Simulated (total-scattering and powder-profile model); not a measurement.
# Pair distribution function of Ca₂CoSi₂O₇

Ca₂CoSi₂O₇ in the tetragonal space group P4̄2₁m, a = 7.844 Å and c = 5.027 Å. The reduced pair distribution function G(r) below was computed from this structure for neutrons, with data up to Q = 35 Å⁻¹.

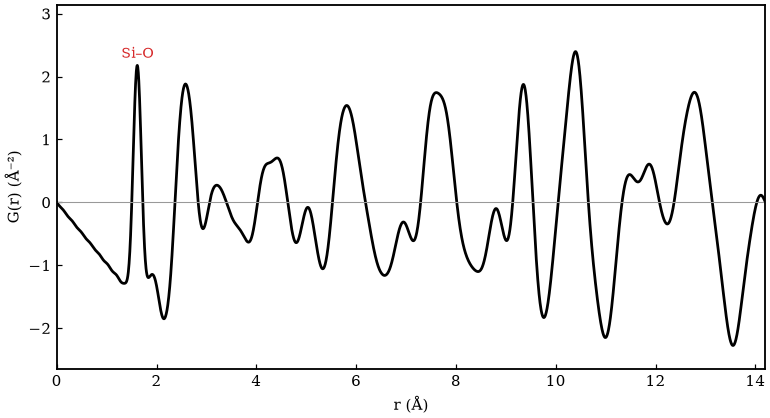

The first peak, at 1.61 Å, comes from Si–O pairs: in the structure Si has four O neighbours at 1.59 to 1.65 Å. Co–O pairs at 1.94 Å lie under the same peak or beside it. Next come Ca–O pairs at 2.43 to 2.50 Å and O–O pairs at 2.52 to 2.75 Å. Below the first distance there are no pairs, so G(r) falls along −4πρ₀r, here with ρ₀ = 0.078 atoms/Å³; the ripples on that line and between the peaks come from the cut at Q = 35 Å⁻¹.

| pair | distance (Å) | neighbours per first atom |
| --- | --- | --- |
| Si–O | 1.59 to 1.65 | 4 |
| Co–O | 1.94 | 4 |
| Ca–O | 2.43 to 2.50 | 4 |
| O–O | 2.52 to 2.75 | 3.4 |
| Ca–O | 2.68 to 2.71 | 4 |
| O–O | 3.02 to 3.25 | 3.7 |
| Ca–Si | 3.04 | 1 |
